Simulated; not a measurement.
# TlS (Pm-3m): a soft mode frozen in

Which phase does TlS (Pm-3m) fall into along its unstable mode, and how much energy does it gain?

Main program and level: unnamed code; DFT LDA, scalar-relativistic, plane waves, norm-conserving pseudopotentials.

## 1. Starting point

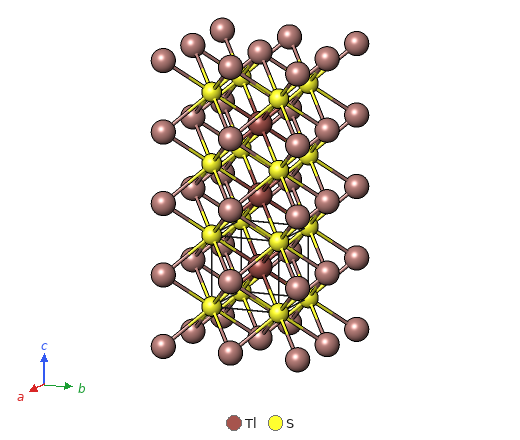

The cell as given, slightly off an axis (thallium brown, sulfur yellow). 1×1×3 cells are drawn. Some periodic images of atoms are drawn too.

## 2. Phonons on a q mesh

The cell comes from relaxations at this level that are not shown. Stability and thermal properties need the whole zone. Linear response on a 4×4×4 q mesh gives force constants as far as a supercell of that size would.

input.yaml reads:

```yaml
crystal:
  lattice:
    - [3.4754270831, 0.0, 0.0]
    - [0.0, 3.4754270831, 0.0]
    - [0.0, 0.0, 3.4754270831]
  atoms:
    - { symbol: Tl, position: [0.5, 0.5, 0.5] }
    - { symbol: S, position: [0.0, 0.0, 0.0] }
kpoints:
  mp_grid: { grid: [12, 12, 12] }
hamiltonian:
  xc: lda
  pseudopotentials: { kind: nc }
scf:
  occupations: { method: methfessel_paxton, width: 0.15 }
output:
  eigenvalues: true
phonons:
  method: dfpt
  qmesh: [4, 4, 4]
  temperatures: { t_max: 1000, t_step: 50 }
  qpath:
    path:
      - [[0.0, 0.0, 0.0], [0.0, 0.5, 0.0], [0.5, 0.5, 0.0], [0.0, 0.0, 0.0], [0.5, 0.5, 0.5], [0.0, 0.5, 0.0]]
      - [[0.5, 0.5, 0.5], [0.5, 0.5, 0.0]]
    npoints: 10
```

Launch:

```console
$ dft run input.yaml --threads 4 --pin off --max-ram 7168MiB --backend cpu --events-out ev --progress --plain --runs-dir out
```

The program printed:

```text
Engine: dft, aarch64-unknown-linux-gnu
Pseudopotentials: kind: nc
Pseudopotential: Tl, nc, valence charge 13, recommended cutoff 843.552974 eV (normal), Tl.nc.paw (PseudoDojo's, or run here from an input of PseudoDojo's: the run reads no file of this project's for it)
Pseudopotential: S, nc, valence charge 6, recommended cutoff 734.707429 eV (normal), S.nc.paw (PseudoDojo's, or run here from an input of PseudoDojo's: the run reads no file of this project's for it)
Functional definition: SPW92
  exchange = slater_x
  correlation = pw_c
Crystal: 2 atoms, lattice volume = 41.978 Å³
Basis set: ecut = 843.552974 eV, 2325 PW (Γ), exchange–correlation on 72×72×72 points (8 copies of the dense FFT grid, shifted against one another)
Bands: 14, of which v1, the nominal top of the filled ones, is band 10 counted from 1 (9 counted from 0)
Symmetry: 48 space group operations
k-points: 84 of 1728
Non-local potential: Tl, projectors of the file, l = 0: 2, l = 1: 2, l = 2: 2
Non-local potential: S, projectors of the file, l = 0: 2, l = 1: 2, l = 2: 2
Initial density: superposition of atomic densities (chi_scale 0.1, normalization cell, long waves kept (reshape's long-wave potential 0.00 eV rms))
Initial wavefunctions: pseudopotential atomic-orbital guess
Functional: x = slater, c = lda
SCF iter   1: F=—  HF=-1952.048578 eV  |F-HF|=—  |Δ(HF+E_count)|=         —  Δρ=1.80e-2  dr2=1.24e-1  ethr=3.10e-3  ⟨swp⟩=6.5  Hψ=7677  notcnv=0
preconditioner: auto → none  [metal: Δε(μ)=0.034 eV  Ē_g=13.921 eV  σ=0.150 eV  W_gap=0.19  n_scr=6 (ndim 8)  ℏωp=25.0 eV  f_vac=0.000  D(μ)=1.34/eV (n_scr^D=6)  sad-step TF]
SCF iter   2: F=—  HF=-1952.015965 eV  |F-HF|=—  |Δ(HF+E_count)|=   3.26e-2  S|Δr|=    0.00e0  Δρ=8.42e-3  dr2=2.55e-2  ethr=6.55e-4  ⟨swp⟩=1.0  Hψ=1849  notcnv=0
SCF iter   3: F=—  HF=-1952.009236 eV  |F-HF|=—  |Δ(HF+E_count)|=   6.73e-3  S|Δr|=    0.00e0  Δρ=1.19e-3  dr2=5.18e-4  ethr=1.34e-4  ⟨swp⟩=2.4  Hψ=1861  notcnv=0
SCF iter   4: F=—  HF=-1952.009081 eV  |F-HF|=—  |Δ(HF+E_count)|=   1.55e-4  S|Δr|=    0.00e0  Δρ=3.15e-4  dr2=5.55e-5  ethr=2.73e-6  ⟨swp⟩=2.0  Hψ=1654  notcnv=0
SCF iter   5: F=—  HF=-1952.009064 eV  |F-HF|=—  |Δ(HF+E_count)|=   1.66e-5  S|Δr|=    0.00e0  Δρ=4.60e-5  dr2=8.73e-7  ethr=2.92e-7  ⟨swp⟩=2.1  Hψ=1627  notcnv=0
SCF iter   6: F=—  HF=-1952.009065 eV  |F-HF|=—  |Δ(HF+E_count)|=   6.01e-7  S|Δr|=    0.00e0  Δρ=7.27e-6  dr2=8.08e-9  ethr=4.60e-9  ⟨swp⟩=2.5  Hψ=1980  notcnv=0
SCF iter   7: F=—  HF=-1952.009065 eV  |F-HF|=—  |Δ(HF+E_count)|=  6.89e-10  S|Δr|=    0.00e0  Δρ=4.76e-7  dr2=5.45e-11  ethr=4.26e-11  ⟨swp⟩=2.5  Hψ=2042  notcnv=0
SCF iter   8: F=-1952.009065 eV  HF=-1952.009065 eV  |F-HF|=4.55e-13  |Δ(HF+E_count)|=  1.07e-11  S|Δr|=    0.00e0  Δρ=2.24e-8  dr2=1.12e-13  ethr=1.00e-12  ⟨swp⟩=9.2  Hψ=7472  notcnv=0
SCF 1 converged in 8 iterations: F = -1952.009065 eV  dr2 = 1.12e-13
phonons: the bands overlap, so this run is a metal and interpolates without the dipole-dipole term. If the crystal is really an insulator or semiconductor, its LO-TO splitting is missing
NSCF: frozen V_eff on 84 k-points
WARN: eigensolver did not converge in 17 slots of this pass, the one above among them; of largest residual over every band (k=75): 1 band(s) unlocked (lowest unlocked band 13, counted from 0; max residual 3.66e-2 eV among the unlocked bands, 3.66e-2 eV over every band); of lowest unlocked band (k=1): band 13
NSCF: frozen V_eff on 196 k-points
DFPT response loops at q = (0, 0, 0) (fractional): preconditioner auto → Kerker (q_TF=auto, 2.391 Å⁻¹) (partly filled bands, converged f_vac=0.000); β = 1.00, the filter's whole step (`scf.mixing.beta` (0.50) is not read by the response loops under this deck's `scf.mixing.preconditioner`; to damp them name `kerker` or `kerker_dos`, under which they read `scf.mixing.beta`, and type it under 1.00, their step now; both keys bind the ground state too); Broyden in place of MSR1
NSCF: frozen V_eff on 1176 k-points
DFPT response loops at q = (0, 0, 0.25) (fractional): mixed as the last ones told, above
NSCF: frozen V_eff on 686 k-points
DFPT response loops at q = (0, 0, -0.5) (fractional): mixed as the last ones told, above
NSCF: frozen V_eff on 2016 k-points
DFPT response loops at q = (0, 0.25, 0.25) (fractional): mixed as the last ones told, above
NSCF: frozen V_eff on 1176 k-points
DFPT response loops at q = (0, 0.25, -0.5) (fractional): mixed as the last ones told, above
NSCF: frozen V_eff on 686 k-points
DFPT response loops at q = (0, -0.5, -0.5) (fractional): mixed as the last ones told, above
NSCF: frozen V_eff on 1872 k-points
DFPT response loops at q = (0.25, 0.25, 0.25) (fractional): mixed as the last ones told, above
NSCF: frozen V_eff on 2016 k-points
DFPT response loops at q = (0.25, 0.25, -0.5) (fractional): mixed as the last ones told, above
NSCF: frozen V_eff on 1176 k-points
DFPT response loops at q = (0.25, -0.5, -0.5) (fractional): mixed as the last ones told, above
NSCF: frozen V_eff on 392 k-points
DFPT response loops at q = (-0.5, -0.5, -0.5) (fractional): mixed as the last ones told, above
SCF converged after 8 iterations
Stability not checked: this state was not tested for a lower state beside it, because cold or Methfessel-Paxton smearing, or corrected tetrahedra, fill the levels in a way that the test cannot read (fill_not_monotonic; see scf.lower_state_search)
Free energy (F): -1952.009065 eV
Harris-Foulkes:  -1952.009065 eV  (|F-HF|=4.55e-13)
Internal energy: -1952.008044 eV  (E = F + TS)
E sigma→0 (E₀):  -1952.008810 eV
Entropy (-TS):   -0.001021 eV (-0.510 meV/atom)
Fermi energy:    9.698685 eV
--- Per-component energies (eV) ---
  E_band       = 36.346974
  E_kinetic    = 960.582042
  E_local      = -887.962983  (includes V_loc(G=0)·N_el)
  E_nonlocal   = -245.827711
  E_hartree    = 287.539207
  E_xc         = -602.213426
  E_vxc        = -365.522792  (∫ρ·V_xc dr)
  E_ewald      = -1464.125174
  E_smearing   = -0.001021  (= −TS)
  E_closure    = -0.000000  (closes the sum)
  Σ components = -1952.009065   (vs F -1952.009065, Δ=0.00e0)
--- Band table (eV; the first three rows and the last of 84) ---
  k-point 0: bands = [... 6 lower, 5.7504, 8.4466, 8.4466, 8.4466, 16.3605, 16.3605, 19.5646, 19.5646]
  k-point 1: bands = [... 6 lower, 5.4450, 8.5166, 8.5166, 8.6265, 16.3841, 16.4735, 19.2328, 19.2328]
  k-point 2: bands = [... 6 lower, 4.7354, 8.7156, 8.7156, 9.0294, 16.2982, 16.4517, 18.4427, 18.4427]
  k-point 83: bands = [... 6 lower, 7.7564, 7.7731, 7.7731, 7.7731, 10.6815, 10.6815, 10.6815, 26.1074]
--- Phonons (Γ-DFPT): 2 representative perturbations + reference (Σ response iterations 4) ---
  ASR residual: 7.164e-5 → 0.000e0 eV/Å²; symmetrization residual: 1.541e-6 eV/Å²
  ASR residual per site (eV/Å²): 5.40e-5 7.16e-5
  Γ frequencies (cm⁻¹): 0.00 0.00 0.00 64.47 64.47 64.47
--- Phonons (arbitrary-q DFPT): 10 irreducible q on the 4×4×4 mesh ---
  q = [0.0000, 0.0000, 0.0000] (star 1, of the zone-centre solve; hermiticity 7.28e-6, symmetrization 5.65e-14): -0.00 -0.00 0.00 64.47 64.47 64.47
  q = [0.0000, 0.0000, 0.2500] (star 6, 4 solved perturbations in 1848 linear systems a pass and spin channel, the states on 588 of 1728 k-point pairs; hermiticity 4.94e-7, symmetrization 1.96e-12, the responses' own estimated error 7.2e-5 eV/Å²): -52.18 -52.18 24.35 24.35 64.47 141.98
  q = [0.0000, 0.0000, -0.5000] (star 3, 4 solved perturbations in 1078 linear systems a pass and spin channel, the states on 343 of 1728 k-point pairs; hermiticity 2.99e-13, symmetrization 1.37e-12, the responses' own estimated error 7.3e-5 eV/Å²): -50.21 -50.21 25.64 25.64 89.45 147.34
  q = [0.0000, 0.2500, 0.2500] (star 12, 4 solved perturbations in 3108 linear systems a pass and spin channel, the states on 1008 of 1728 k-point pairs; hermiticity 6.80e-7, symmetrization 1.65e-12, the responses' own estimated error 7.1e-5 eV/Å²): -104.79 20.31 48.51 67.57 118.01 156.59
  q = [0.0000, 0.2500, -0.5000] (star 12, 6 solved perturbations on 588 of 1728 k-point pairs; hermiticity 6.76e-7, symmetrization 5.82e-14, the responses' own estimated error 7.0e-5 eV/Å²): -109.02 18.01 49.32 79.64 145.76 163.54
  q = [0.0000, -0.5000, -0.5000] (star 3, 4 solved perturbations in 1078 linear systems a pass and spin channel, the states on 343 of 1728 k-point pairs; hermiticity 9.28e-7, symmetrization 1.02e-12, the responses' own estimated error 7.8e-5 eV/Å²): -129.75 -12.35 65.83 65.83 195.79 195.79
  q = [0.2500, 0.2500, 0.2500] (star 8, 2 solved perturbations on 936 of 1728 k-point pairs; hermiticity 5.85e-7, symmetrization 3.50e-12, the responses' own estimated error 7.2e-5 eV/Å²): 51.86 51.86 62.83 114.07 148.19 148.19
  q = [0.2500, 0.2500, -0.5000] (star 12, 4 solved perturbations in 3108 linear systems a pass and spin channel, the states on 1008 of 1728 k-point pairs; hermiticity 6.69e-7, symmetrization 8.48e-13, the responses' own estimated error 7.6e-5 eV/Å²): 46.06 55.82 75.09 131.12 133.09 167.38
  q = [0.2500, -0.5000, -0.5000] (star 6, 4 solved perturbations in 1848 linear systems a pass and spin channel, the states on 588 of 1728 k-point pairs; hermiticity 8.22e-7, symmetrization 1.87e-12, the responses' own estimated error 7.7e-5 eV/Å²): 52.40 69.02 69.02 134.13 182.98 182.98
  q = [-0.5000, -0.5000, -0.5000] (star 1, 2 solved perturbations on 196 of 1728 k-point pairs; hermiticity 1.36e-12, symmetrization 1.36e-12, the responses' own estimated error 7.0e-5 eV/Å²): 72.38 72.38 72.38 183.81 183.81 183.81
  sum rule: each row above includes the acoustic sum rule's correction from the zone centre's row sums; it moved no ω² by more than (0.78 cm⁻¹)²
  mesh force constants: q→R imaginary residual 2.02e-18; ASR residual 7.164e-5 → 0.000e0 eV/Å²; symmetrization residual 1.554e-15 eV/Å²
  interpolated dispersion: 62 rows × 6 modes
  density of states and harmonic sums: on the 20×20×20 q-mesh, interpolated from the force constants of a 4×4×4 supercell (no non-analytic term)
  largest difference from the sums on the solved wave vectors: F 6.13e-2 eV, S 7.51e-5 and C_V 2.21e-5 eV/K
  zero-point energy: 0.029769 eV/cell   skipped modes (ω ≤ 0): 197, of them read as no rigid motion or as one in doubt: 194 (6.360e-1 modes/cell left out, lowest -129.75 cm⁻¹)   left out of the sums: 1.06e-1 of the cell's modes: C_V's classical limit lies that fraction below 3 k_B per atom; for a crystal, a wire or a layer, F and S can be off by more, and a phonons.interpolated_qmesh denser along its periods is the remedy for the sampling
```

It took 5.9 min on 4 threads of Arm Neoverse V2, shared host; peak memory 3.1 GiB; 23 min of CPU time.

Reading the cycles: dr2 is the Hartree energy of the density residual (eV), the measure of convergence; HF is the Harris–Foulkes estimate of the energy, which meets the free energy F at convergence.

This step gave:

```
volume per atom                                         : 20.99 Å³
gap on the k-mesh                                       : 0 eV
sum-rule residual before enforcement                    : 7.16e-5 eV/Å²
lowest frequency on the path                            : -129.8 cm⁻¹
point group                                             : m-3m
highest frequency on the path or at a solved wavevector : 195.8 cm⁻¹
highest optical mode at the zone centre (no LO-TO term) : 64.47 cm⁻¹
lowest optical zone-centre mode                         : 64.47 cm⁻¹
lowest mode on the q mesh (acoustic modes at Γ apart)   : -129.8 cm⁻¹
```

Frequencies (cm⁻¹) solved at each irreducible wavevector; negative means imaginary. Frequencies by wavevector, by row:

```
q in reciprocal lattice units  star  mode 1  mode 2  mode 3  mode 4  mode 5  mode 6
                        0 0 0     1       0       0       0    64.5    64.5    64.5
                     0 0 0.25     6   -52.2   -52.2    24.4    24.4    64.5     142
                     0 0 -0.5     3   -50.2   -50.2    25.6    25.6    89.5   147.3
                  0 0.25 0.25    12  -104.8    20.3    48.5    67.6     118   156.6
                  0 0.25 -0.5    12    -109      18    49.3    79.6   145.8   163.5
                  0 -0.5 -0.5     3  -129.8   -12.3    65.8    65.8   195.8   195.8
               0.25 0.25 0.25     8    51.9    51.9    62.8   114.1   148.2   148.2
               0.25 0.25 -0.5    12    46.1    55.8    75.1   131.1   133.1   167.4
               0.25 -0.5 -0.5     6    52.4      69      69   134.1     183     183
               -0.5 -0.5 -0.5     1    72.4    72.4    72.4   183.8   183.8   183.8
```

Interpolated from a 4×4×4 q mesh. Phonon branches along the path, in cm⁻¹:

```
    point  branch 1  branch 2  branch 3  branch 4  branch 5  branch 6
        Γ         0         0         0        64        64        64
        X       -50       -50        26        26        89       147
        M      -130       -12        66        66       196       196
        Γ         0         0         0        64        64        64
        R        72        72        72       184       184       184
        X       -50       -50        26        26        89       147
jump to R        72        72        72       184       184       184
        M      -130       -12        66        66       196       196
```

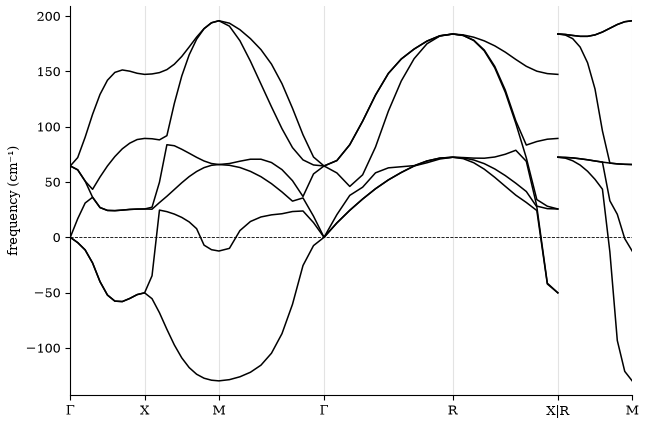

Phonon branches along the path.

Symmetry leaves 10 wavevectors to solve. The lowest mode among them, the acoustic zeros apart, lies at q = (0, -0.5, -0.5) and is imaginary, 129.8i cm⁻¹, so the energy falls along it.

## 3. The mode frozen in, largest atomic shift 0 Å

The mode followed lies at q = (0, 0.25, -0.5) with frequency 109.0i cm⁻¹, one of the unstable modes though not the softest. At small amplitude the distorted cell has space group no. 67 by a symmetry search on the positions. The undistorted cell that holds it gives the zero of energy on the same k mesh.

System of this step: TlS. It takes space group Pm-3m (No. 221, cubic). The conventional cell has a = 3.475 Å, b = 3.475 Å, c = 3.475 Å, α = 90.00°, β = 90.00°, γ = 90.00°. Tl has 8 S at 3.01 Å nearest. Nearest to S lie 8 Tl at 3.01 Å. Farther neighbours and most contacts between anions are not listed.

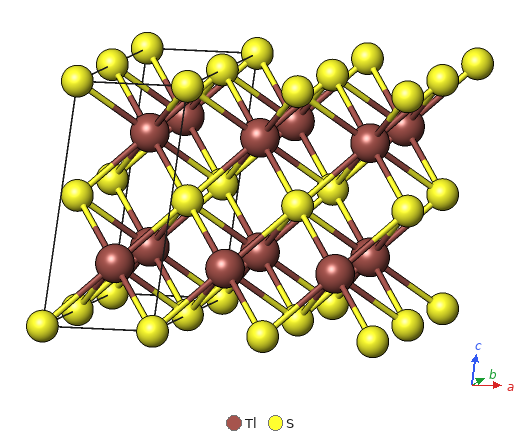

The cell of this step (thallium brown, sulfur yellow). 3×1×1 cells are drawn. Some periodic images of atoms are drawn too.

input.yaml reads:

```yaml
crystal:
  lattice:
    - [-3.4754270831, 0.0, 0.0]
    - [0.0, 0.0, -6.9508541661]
    - [0.0, -6.9508541661, -3.4754270831]
  atoms:
    - { symbol: Tl, position: [0.5, 0.625, 0.25] }
    - { symbol: Tl, position: [0.5, 0.125, 0.25] }
    - { symbol: Tl, position: [0.5, 0.375, 0.75] }
    - { symbol: Tl, position: [0.5, 0.875, 0.75] }
    - { symbol: S, position: [0.0, 0.75, 0.5] }
    - { symbol: S, position: [0.0, 0.25, 0.5] }
    - { symbol: S, position: [0.0, 0.5, 1.0] }
    - { symbol: S, position: [0.0, 1.0, 1.0] }
kpoints:
  mp_grid: { grid: [10, 6, 6] }
hamiltonian:
  xc: lda
  pseudopotentials: { kind: nc }
scf:
  occupations: { method: methfessel_paxton, width: 0.15 }
output:
  forces: true
  stress: true
  eigenvalues: true
```

The program printed:

```text
[...]
Crystal: 8 atoms, lattice volume = 167.913 Å³
Basis set: ecut = 843.552974 eV, 9333 PW (Γ)
Bands: 46, of which v1, the nominal top of the filled ones, is band 38 counted from 1 (37 counted from 0)
Symmetry: 32 space group operations
[...]
k-points: 78 of 360
[...]
k-point 0: bands = [... 34 lower, 9.0826, 9.7189, 9.7210, 9.7247, 9.7247, 11.6147, 11.9372, 14.1978, ... 4 higher]
  k-point 1: bands = [... 34 lower, 9.6121, 9.6142, 9.7229, 9.7264, 10.2925, 10.8644, 12.8594, 13.3378, ... 4 higher]
  k-point 2: bands = [... 34 lower, 9.3431, 9.3451, 9.7215, 9.7277, 10.1356, 11.2366, 12.4541, 14.0674, ... 4 higher]
  k-point 77: bands = [... 34 lower, 8.5872, 8.6596, 8.6858, 9.0691, 9.0910, 9.6544, 12.5128, 13.0789, ... 4 higher]
[key lines of the parts left out:]
SCF converged after 6 iterations
Free energy (F): -7808.003330 eV
Fermi energy:    9.724221 eV
P = ⅓ Tr σ = 0.0003 GPa (0.003 kbar)
```

Elapsed: 20 s, on 4 threads; peak memory 1.3 GiB.

This step gave:

- pressure: 3.36e-4 GPa
- energy from the undistorted cell: 0 meV/atom

The run ends at a pressure of 0.00 GPa.

## 4. The mode frozen in, largest atomic shift 0.45 Å

The atoms are moved along the unstable eigenvector, the largest shift by 0.45 Å, with the cell fixed.

input.yaml: that of step 3 with these lines changed.

```diff
@@ -10,4 +10,4 @@
     - { symbol: Tl, position: [0.5, 0.875, 0.75] }
-    - { symbol: S, position: [0.0, 0.75, 0.5] }
-    - { symbol: S, position: [0.0, 0.25, 0.5] }
+    - { symbol: S, position: [0.1294804895, 0.75, 0.5] }
+    - { symbol: S, position: [-0.1294804895, 0.25, 0.5] }
     - { symbol: S, position: [0.0, 0.5, 1.0] }
```

The program printed:

```text
[...]
Crystal: 8 atoms, lattice volume = 167.913 Å³
Basis set: ecut = 843.552974 eV, 9333 PW (Γ)
Bands: 46, of which v1, the nominal top of the filled ones, is band 38 counted from 1 (37 counted from 0)
Symmetry: 8 space group operations
[...]
k-points: 78 of 360
[...]
k-point 0: bands = [... 34 lower, 9.2070, 9.4168, 9.6090, 9.6708, 9.8239, 11.8268, 12.1454, 14.1278, ... 4 higher]
  k-point 1: bands = [... 34 lower, 9.4482, 9.5062, 9.6140, 9.8239, 10.4003, 11.1496, 13.0086, 13.3166, ... 4 higher]
  k-point 2: bands = [... 34 lower, 9.2632, 9.5107, 9.5368, 9.8237, 10.5479, 11.4242, 12.4590, 14.1552, ... 4 higher]
  k-point 77: bands = [... 34 lower, 8.2851, 8.4448, 8.8844, 9.1446, 9.4485, 9.6994, 12.4524, 12.7671, ... 4 higher]
[key lines of the parts left out:]
SCF converged after 8 iterations
Free energy (F): -7808.125787 eV
Fermi energy:    9.895414 eV
P = ⅓ Tr σ = 1.3539 GPa (13.539 kbar)
```

It took 19 s on 4 threads; peak memory 1.3 GiB; 76 s of CPU time.

This step gave:

- pressure: 1.354 GPa
- energy from the undistorted cell: -15.49 meV/atom

The energy, extrapolated to zero smearing, is -15.49 meV/atom against the undistorted cell.

The run ends at a pressure of 1.35 GPa, with forces up to 0.51 eV/Å.

## 5. Energy along the mode, all amplitudes (two of the runs are shown above)

An imaginary frequency means negative curvature, so the energy should fall and then rise again as anharmonic terms take over.

Numbers from this step:

| Quantity | Value |
| --- | --- |
| depth at the lowest point sampled | 15.49 meV/atom |
| largest atomic shift at that point | 0.45 Å |

Energy from the parent against largest atomic shift:

```
largest atomic shift (Å)  energy from the parent (meV/atom)
                   0.000                                  0
                   0.040                             -0.434
                   0.080                              -1.70
                   0.140                              -4.79
                   0.220                              -9.75
                   0.320                              -14.6
                   0.450                              -15.5
                   0.600                              -6.35
```

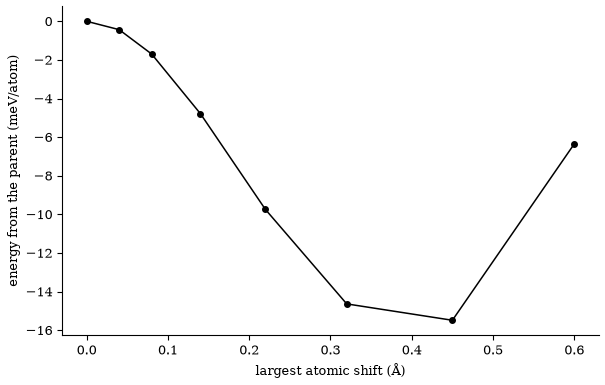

Energy from the parent, plotted against largest atomic shift.

Displacement at unit largest shift by atom:

```
atom  x (Å)  y (Å)  z (Å)  size
 Tl1   0.00   0.00   0.00  0.00
 Tl2   0.00   0.00   0.00  0.00
 Tl3   0.00   0.00   0.00  0.00
 Tl4   0.00   0.00   0.00  0.00
  S5  -1.00   0.00   0.00  1.00
  S6   1.00   0.00   0.00  1.00
  S7   0.00   0.00   0.00  0.00
  S8   0.00   0.00   0.00  0.00
```

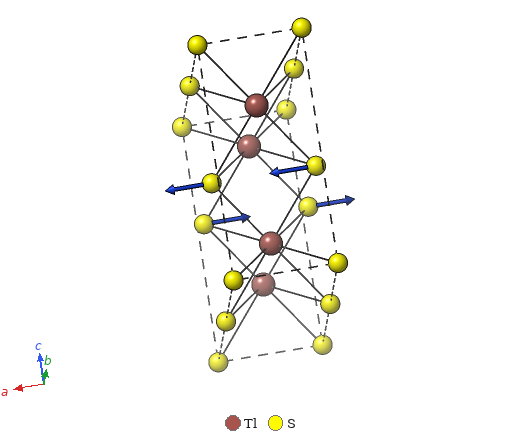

Displacement at unit largest shift as arrows, the longest 1 Å. Some periodic images of atoms are drawn too.

The lowest of the steps tried is at 0.45 Å, 15.5 meV/atom below the parent; the bottom of the well need not coincide with a step.

(Part 1 of 2 ends here.)

[Logs are printed without paths, hosts, clocks, repeated set-up lines and the standing remarks that a program may print on its own settings, such as how far it seeks lower states.]

[Hosts, paths, dates, database ids (printed as entryN), source tags and the programs' standing remarks are cut or masked in the printed files.]
